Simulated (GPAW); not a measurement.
Computed P K edges (GPAW, LDA, full core hole (charged cell), supercells with 5.5 to 5.6 Å between holes, Gaussian full width 0.9 eV up to 4 eV, rising linearly to 3.5 eV at 25 eV) of these absorbers are given in random order:
A. BP (P6_3mc): 3 B at 1.96 Å and 1 B at 1.98 Å (tetrahedral, site symmetry 3m)
B. BP (F-43m): 4 B at 1.97 Å (tetrahedral, site symmetry -43m)

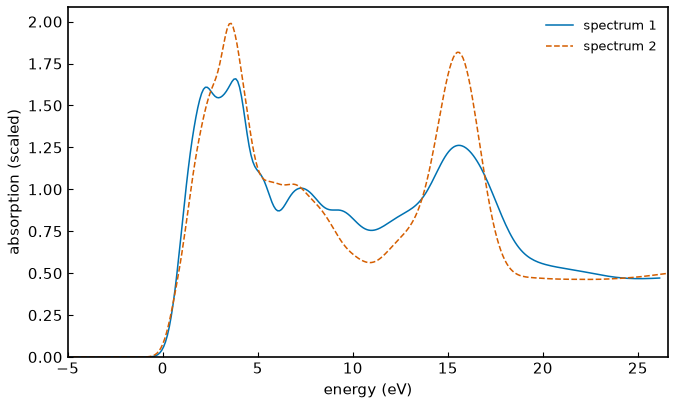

Energy from 2132.2 eV of photon energy (total-energy differences plus the lowest empty eigenvalue of the charged cell, less 15.8 eV, the free-atom term for the hole's spin); mean of 1 over the first 20 eV. In the free atom LDA prices this hole about 8 eV below PBE, which is itself good to a few eV.

Which spectrum belongs to which crystal?

Spectrum 1 is A (rising edge 2133.2 eV, maxima 2.0 eV (1.61) and 3.6 eV (1.66) above its zero). Spectrum 2 is B (rising edge 2133.2 eV, maxima 3.6 eV (1.99) and 15.5 eV (1.82) above its zero). After the best relative shift (up to 4 eV allowed) the shapes differ by 19 % r.m.s. (of the curve's own r.m.s. level). Between 0 and 20 eV on the axis shown, they part most near 15.6 eV, where BP (F-43m) is higher by 0.6. The rising edges coincide within 0.3 eV. The computed edges of the forms differ. How much of a difference is left by the finite cells wasn't tested for these crystals.

 Lifetime broadening is put in by hand, and intensities beyond about 20 eV depend on it. Meshes are coarse enough for small ripples in BP (P6_3mc) and BP (F-43m). All cells keep the holes under 6.5 Å apart, so shapes are probably not fully converged. The structures are entries of the Crystallography Open Database and the Materials Project (computed), used as given.

Wall times in the study that this comes from, which may hold more runs than are used here (GPAW, LDA, BP, cutoff 430 eV), on shared hosts:

| run | atoms | k-mesh | spectrum's k-mesh | empty bands | core hole | hardware | runs | wall time |
| --- | --- | --- | --- | --- | --- | --- | --- | --- |
| SCF | 2 | 9×9×9 | – | – | – | 4 MPI ranks of Arm Neoverse V1 | 1 | 3.2 s |
| SCF | 12 | 3×4×4 | – | – | – | 4 MPI ranks of Arm Neoverse V1 | 5 | 14 to 18 s each |
| core-level spectrum | 12 | 3×4×4 | 5×5×5 | 86 | FCH | 4 MPI ranks of Arm Neoverse V1 | 1 | 74 s |
| SCF | 4 | 9×9×5 | – | – | – | 4 MPI ranks of Intel Xeon Platinum 8488C (Sapphire Rapids) | 1 | 5.3 s |
| SCF | 12 | 4×4×4 | – | – | – | 4 MPI ranks of Intel Xeon Platinum 8488C (Sapphire Rapids) | 5 | 19 to 24 s each |
| core-level spectrum | 12 | 4×4×4 | 5×5×5 | 86 | FCH | 4 MPI ranks of Intel Xeon Platinum 8488C (Sapphire Rapids) | 1 | 80 s |

[Hosts, paths, dates, database ids (printed as entryN), source tags and the programs' standing remarks are cut or masked in the printed files.]
